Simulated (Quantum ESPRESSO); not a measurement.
# InNi2SbO6: which magnetic order is lowest, part 2 of 3

Wanted: the moments of InNi2SbO6 and the energy of each order that was tried.

Quantum ESPRESSO 7.5; PBEsol; plane waves with GBRV 1.5 PBEsol potentials, no spin-orbit coupling.

So far, absolute magnetization (μB): step 2 (run 1 (ferro ++)) 4.12.

### 3. Run 2 (antiferro +−)

The input, pw.in:

```
&CONTROL
  calculation = 'scf'
  prefix = 'pwscf'
  outdir = './tmp'
  pseudo_dir = './pseudo'
  disk_io = 'nowf'
/
&SYSTEM
  ibrav = 0
  nat = 10
  ntyp = 5
  ecutwfc = 40
  ecutrho = 280
  nbnd = 64
  occupations = 'smearing'
  smearing = 'fd'
  degauss = 0.00367493
  nspin = 2
  starting_magnetization(1) = 0
  starting_magnetization(2) = 0.1111
  starting_magnetization(3) = -0.1111
  starting_magnetization(4) = 0
  starting_magnetization(5) = 0
/
&ELECTRONS
  conv_thr = 2d-08
  electron_maxstep = 150
  mixing_beta = 0.3
/
ATOMIC_SPECIES
In    114.8180 in_pbesol_v1.4.uspp.F.UPF
Ni1    58.6934 ni_pbesol_v1.4.uspp.F.UPF
Ni2    58.6934 ni_pbesol_v1.4.uspp.F.UPF
Sb    121.7600 sb_pbesol_v1.4.uspp.F.UPF
O      15.9990 o_pbesol_v1.2.uspp.F.UPF
CELL_PARAMETERS angstrom
   2.6431540372    1.5260256949    4.7466677741
  -2.6431540372    1.5260256949    4.7466677741
   0.0000000000   -3.0520513898    4.7466677741
ATOMIC_POSITIONS crystal
In      0.2056830000    0.2056830000    0.2056830000
Ni1     0.9983680000    0.9983680000    0.9983680000
Ni2     0.4931743300    0.4931743300    0.4931743300
Sb      0.6959510000    0.6959510000    0.6959510000
O       0.7864580000    0.0838620000    0.4128670000
O       0.0838620000    0.4128670000    0.7864580000
O       0.4128670000    0.7864580000    0.0838620000
O       0.3021400000    0.8828500000    0.6150450000
O       0.8828500000    0.6150450000    0.3021400000
O       0.6150450000    0.3021400000    0.8828500000
K_POINTS automatic
6 6 6 0 0 0
```

The run is started by

```console
OMP_NUM_THREADS=1 mpirun -n 4 pw.x -nk 4 -in pw.in > pw.out
```

Output:

```text
[banner, memory and clock lines left out]
Program PWSCF v.7.5 starts

     Message from routine setup:
     using ibrav=0 with symmetry is DISCOURAGED, use correct ibrav instead

     bravais-lattice index     =            0
     lattice parameter (alat)  =      10.6641  a.u.
     unit-cell volume          =     775.2129 (a.u.)^3
     number of atoms/cell      =           10
     number of atomic types    =            5
     number of electrons       =       100.00
     number of Kohn-Sham states=           64
     kinetic-energy cutoff     =      40.0000  Ry
     charge density cutoff     =     280.0000  Ry
     scf convergence threshold =      2.0E-08
     mixing beta               =       0.3000
     number of iterations used =            8  plain     mixing
     Exchange-correlation= SLA  PW   PSX  PSC
                           (   1   4  10   8   0   0   0)

     celldm(1)=  10.664130  celldm(2)=   0.000000  celldm(3)=   0.000000
     celldm(4)=   0.000000  celldm(5)=   0.000000  celldm(6)=   0.000000

     crystal axes: (cart. coord. in units of alat)
               a(1) = (   0.468377   0.270418   0.841128 )
               a(2) = (  -0.468377   0.270418   0.841128 )
               a(3) = (   0.000000  -0.540836   0.841128 )

     reciprocal axes: (cart. coord. in units 2 pi/alat)
               b(1) = (  1.067515  0.616330  0.396293 )
               b(2) = ( -1.067515  0.616330  0.396293 )
               b(3) = (  0.000000 -1.232660  0.396293 )

     PseudoPot. # 1 for In read from file:
     in_pbesol_v1.4.uspp.F.UPF
     Pseudo is Ultrasoft + core correction, Zval = 13.0

     PseudoPot. # 2 for Ni read from file:
     ni_pbesol_v1.4.uspp.F.UPF
     Pseudo is Ultrasoft + core correction, Zval = 18.0

     PseudoPot. # 3 for Ni read from file:
     ni_pbesol_v1.4.uspp.F.UPF
     Pseudo is Ultrasoft + core correction, Zval = 18.0

     PseudoPot. # 4 for Sb read from file:
     sb_pbesol_v1.4.uspp.F.UPF
     Pseudo is Ultrasoft + core correction, Zval = 15.0

     PseudoPot. # 5 for O  read from file:
     o_pbesol_v1.2.uspp.F.UPF
     Pseudo is Ultrasoft + core correction, Zval =  6.0

     atomic species   valence    mass     pseudopotential
     In               13.00   114.81800     In( 1.00)
     Ni1              18.00    58.69340     Ni( 1.00)
     Ni2              18.00    58.69340     Ni( 1.00)
     Sb               15.00   121.76000     Sb( 1.00)
     O                 6.00    15.99900     O ( 1.00)

     Starting magnetic structure
     atomic species   magnetization
     In              0.000
     Ni1             0.111
     Ni2            -0.111
     Sb              0.000
     O               0.000

      3 Sym. Ops. (no inversion) found

   Cartesian axes

     site n.     atom                  positions (alat units)
         1        In     tau(   1) = (  -0.0000000   0.0000000   0.5190174  )
         2        Ni1    tau(   2) = (  -0.0000000  -0.0000000   2.5192668  )
         3        Ni2    tau(   3) = (   0.0000000   0.0000000   1.2444687  )
         4        Sb     tau(   4) = (  -0.0000000   0.0000000   1.7561523  )
         5        O      tau(   5) = (   0.3290801   0.0120568   1.0793249  )
         6        O      tau(   6) = (  -0.1540985  -0.2910201   1.0793249  )
         7        O      tau(   7) = (  -0.1749816   0.2789633   1.0793249  )
         8        O      tau(   8) = (  -0.2719914  -0.0121958   1.5140604  )
         9        O      tau(   9) = (   0.1254338   0.2416494   1.5140604  )
        10        O      tau(  10) = (   0.1465576  -0.2294536   1.5140604  )

     number of k points=    40  Fermi-Dirac smearing, width (Ry)=  0.0037
                       cart. coord. in units 2pi/alat
        k(    1) = (   0.0000000   0.0000000   0.0000000), wk =   0.0046296
        k(    2) = (   0.0000000  -0.2054434   0.0660488), wk =   0.0277778
        k(    3) = (   0.0000000  -0.4108868   0.1320977), wk =   0.0277778
        k(    4) = (   0.0000000   0.6163302  -0.1981465), wk =   0.0138889
        k(    5) = (  -0.1779192  -0.1027217   0.1320977), wk =   0.0277778
        [... 35 further k-points ...]

     Dense  grid:    61349 G-vectors     FFT dimensions: (  60,  60,  60)

     Smooth grid:    26491 G-vectors     FFT dimensions: (  45,  45,  45)

     Check: negative core charge=   -0.000007
     Generating pointlists ...
     new r_m :   0.1555 (alat units)  1.6584 (a.u.) for type    1
     new r_m :   0.1500 (alat units)  1.5992 (a.u.) for type    2
     new r_m :   0.1520 (alat units)  1.6205 (a.u.) for type    3
     new r_m :   0.1465 (alat units)  1.5627 (a.u.) for type    4
     new r_m :   0.1465 (alat units)  1.5627 (a.u.) for type    5

     Initial potential from superposition of free atoms

     starting charge      93.5000, renormalised to     100.0000
     Starting wfcs are   68 randomized atomic wfcs

     Self-consistent Calculation

     iteration #  1     ecut=    40.00 Ry     beta= 0.30
     Davidson diagonalization with overlap
     ethr =  1.00E-02,  avg # of iterations =  4.1

     total energy              =   -1164.76278443 Ry
     estimated scf accuracy    <      88.22633714 Ry

     total magnetization       =    -0.15 Bohr mag/cell
     absolute magnetization    =     2.08 Bohr mag/cell

     iteration #  2     ecut=    40.00 Ry     beta= 0.30
     Davidson diagonalization with overlap
     ethr =  1.00E-02,  avg # of iterations =  3.0

     total energy              =   -1197.52190508 Ry
     estimated scf accuracy    <      50.34891959 Ry

     total magnetization       =     0.00 Bohr mag/cell
     absolute magnetization    =     0.29 Bohr mag/cell

     [... further iterations left out ...]

     iteration # 18     ecut=    40.00 Ry     beta= 0.30
     Davidson diagonalization with overlap
     ethr =  2.91E-10,  avg # of iterations =  2.0

     total energy              =   -1197.28928616 Ry
     estimated scf accuracy    <       0.00000009 Ry

     total magnetization       =     0.00 Bohr mag/cell
     absolute magnetization    =     3.43 Bohr mag/cell

     iteration # 19     ecut=    40.00 Ry     beta= 0.30
     Davidson diagonalization with overlap
     ethr =  8.84E-11,  avg # of iterations =  2.0

     Magnetic moment per site  (integrated on atomic sphere of radius R)
     atom   1 (R=0.156)  charge=  9.3051  magn=  0.0015
     atom   2 (R=0.150)  charge= 15.5595  magn=  1.4235
     atom   3 (R=0.152)  charge= 15.6166  magn= -1.4370
     atom   4 (R=0.147)  charge= 10.1003  magn= -0.0013
     atom   5 (R=0.147)  charge=  5.4557  magn=  0.0088
     atom   6 (R=0.147)  charge=  5.4557  magn=  0.0088
     atom   7 (R=0.147)  charge=  5.4557  magn=  0.0088
     atom   8 (R=0.147)  charge=  5.4728  magn= -0.0055
     atom   9 (R=0.147)  charge=  5.4728  magn= -0.0055
     atom  10 (R=0.147)  charge=  5.4728  magn= -0.0055

     End of self-consistent calculation

     [... lines left out ...]
     the Fermi energy is    10.8762 ev

!    total energy              =   -1197.28928673 Ry
     estimated scf accuracy    <       0.00000001 Ry
     smearing contrib. (-TS)   =      -0.00019121 Ry
     internal energy E=F+TS    =   -1197.28909552 Ry

     The total energy is F=E-TS. E is the sum of the following terms:
     one-electron contribution =    -673.05121287 Ry
     hartree contribution      =     400.09605952 Ry
     xc contribution           =    -194.74225342 Ry
     ewald contribution        =    -729.59168876 Ry

     total magnetization       =     0.00 Bohr mag/cell
     absolute magnetization    =     3.43 Bohr mag/cell

     convergence has been achieved in  19 iterations
```

Wall time 3 min (4 MPI ranks of Arm Neoverse V2, shared host); peak memory 0.95 GiB; 12 min of CPU time.

Spin moment in the atom's sphere by atom:

```csv
atom,spin moment in the atom's sphere (μB)
In1,0.00
Ni2,1.42
Ni3,-1.44
Sb4,0.00
O5,0.01
O6,0.01
O7,0.01
O8,-0.01
O9,-0.01
O10,-0.01
```

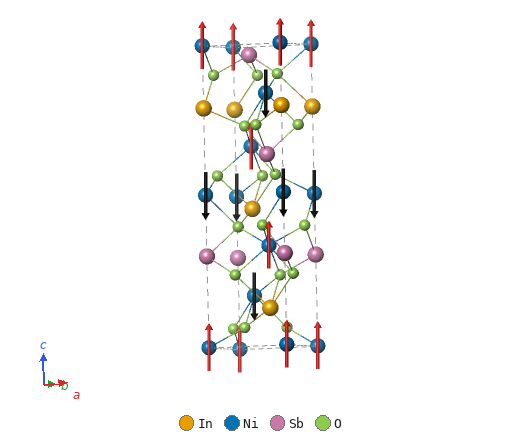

Spin moment in the atom's sphere as arrows, the longest 1.44 μB. Up and down stand for the sign. Arrows give size and sign along the axis of quantisation, drawn up and down the page. The two directions have two colours. Bonds to atoms that aren't drawn are left out. Some periodic images of atoms are drawn too.

Read from the output:

| Property | Result |
| --- | --- |
| smearing term TS | 0.002601 eV |
| magnetization | 0 μB |
| absolute magnetization | 3.429 μB |
| final state | antiferromagnetic |

### 4. The states side by side

An order is kept where moments of 0.15 μB or more survive with the typed signs; meshes match where a doubled cell samples the same k points as the first cell.

Orders:

| start | final state | typed order kept | energy over the lowest (meV a seeded atom) | largest site moment (μB) | net moment (μB a cell of the first run) | mesh matched | CPU time (s) |
| --- | --- | --- | --- | --- | --- | --- | --- |
| ferro ++ | ferromagnetic | yes | 63.37 | 1.56 | 3.995 | yes | 773 |
| antiferro +- | antiferromagnetic | yes | 0 | 1.437 | 9.71e-4 | yes | 715.2 |

### 5. The lowest state again, with its states saved

Edit pw.in of step 3 so:

```diff
@@ -5,3 +5,3 @@
   pseudo_dir = './pseudo'
-  disk_io = 'nowf'
+  disk_io = 'low'
 /
@@ -9,2 +9,3 @@
   ibrav = 0
+  celldm(1) = 8
   nat = 10
@@ -13,3 +14,3 @@
   ecutrho = 280
-  nbnd = 64
+  nbnd = 68
   occupations = 'smearing'
@@ -35,6 +36,6 @@
 O      15.9990 o_pbesol_v1.2.uspp.F.UPF
-CELL_PARAMETERS angstrom
-   2.6431540372    1.5260256949    4.7466677741
-  -2.6431540372    1.5260256949    4.7466677741
-   0.0000000000   -3.0520513898    4.7466677741
+CELL_PARAMETERS alat
+   0.6243546544384    0.3604713278128    1.1212377622045
+  -0.6243546544384    0.3604713278128    1.1212377622045
+   0.0000000000000   -0.7209426556257    1.1212377622045
 ATOMIC_POSITIONS crystal
```

Output:

```text
     [... lines left out ...]
Program PWSCF v.7.5 starts
     [... lines left out ...]
     number of atoms/cell      =           10
     [... lines left out ...]
     number of electrons       =       100.00
     number of Kohn-Sham states=           68
     kinetic-energy cutoff     =      40.0000  Ry
     charge density cutoff     =     280.0000  Ry
     scf convergence threshold =      2.0E-08
     [... lines left out ...]
      3 Sym. Ops. (no inversion) found
     [... lines left out ...]
     number of k points=    40  Fermi-Dirac smearing, width (Ry)=  0.0037
     [... lines left out ...]
     iteration # 19     ecut=    40.00 Ry     beta= 0.30
     [... lines left out ...]
     Magnetic moment per site  (integrated on atomic sphere of radius R)
     atom   1 (R=0.207)  charge=  9.3051  magn=  0.0015
     atom   2 (R=0.200)  charge= 15.5595  magn=  1.4235
     atom   3 (R=0.203)  charge= 15.6166  magn= -1.4370
     atom   4 (R=0.195)  charge= 10.1003  magn= -0.0013
     atom   5 (R=0.195)  charge=  5.4557  magn=  0.0088
     atom   6 (R=0.195)  charge=  5.4557  magn=  0.0088
     atom   7 (R=0.195)  charge=  5.4557  magn=  0.0088
     atom   8 (R=0.195)  charge=  5.4728  magn= -0.0055
     atom   9 (R=0.195)  charge=  5.4728  magn= -0.0055
     atom  10 (R=0.195)  charge=  5.4728  magn= -0.0055
     [... lines left out ...]
     the Fermi energy is    10.8762 ev
!    total energy              =   -1197.28928673 Ry
     estimated scf accuracy    <          5.5E-09 Ry
     smearing contrib. (-TS)   =      -0.00019121 Ry
     [... lines left out ...]
     total magnetization       =     0.00 Bohr mag/cell
     absolute magnetization    =     3.43 Bohr mag/cell
     convergence has been achieved in  19 iterations
```

The job ended after 3.3 min (4 MPI ranks; peak memory 0.96 GiB; 13 min of CPU time).

This step gave:

```yaml
smearing_term_ts: 0.002602 eV
magnetization: 0 μB
absolute_magnetization: 3.429 μB
final_state: antiferromagnetic
largest_moment: 1.437 μB
```

[end of part 2 of 3]

[Logs and program files are shortened in this print: banners, set-up blocks, solver, clock and traceback lines can be left out without a mark of their own.]

[Logs are printed without paths, hosts, clocks, repeated set-up lines and the standing remarks that a program may print on its own settings, such as how far it seeks lower states.]

[Hosts, paths, dates, database ids (printed as entryN), source tags and the programs' standing remarks are cut or masked in the printed files.]

[Where a cell is said to come from a database of computed structures, the database is the Materials Project.]
